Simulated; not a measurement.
# How copper reflects light

Copper (Cu), cubic, space group Fm3̄m (No. 225), a = 3.615 Å. The program computed the response with PBE, from independent transitions between the bands, on a mesh of 16 × 16 × 16 k-points. The carriers enter as a Drude term with a damping of 0.03 eV, which is set by hand.

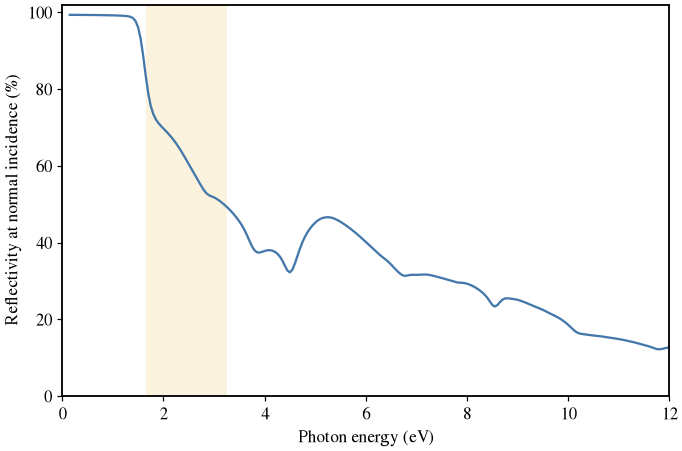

At 0.5 eV the metal reflects 99 % of the light. Within the visible range (shaded) the value runs between 49 and 84 %. Reflectivity falls under one half at 3.2 eV. The carriers alone would have a plasma energy of 8.9 eV; transitions between bands shape the curve as well. The steepest fall, near 1.6 eV, comes with transitions from the filled d bands. PBE puts these too close to the Fermi level, so a measured curve falls at a higher energy.

Local fields are left out.

The run (SCF and optical response, PBE, Cu, 1 atom, k-mesh 14×14×14, cutoff 420 eV, dense mesh 16×16×16) took 8 s on 4 threads of Intel Xeon Platinum 8559C (Emerald Rapids), shared host.
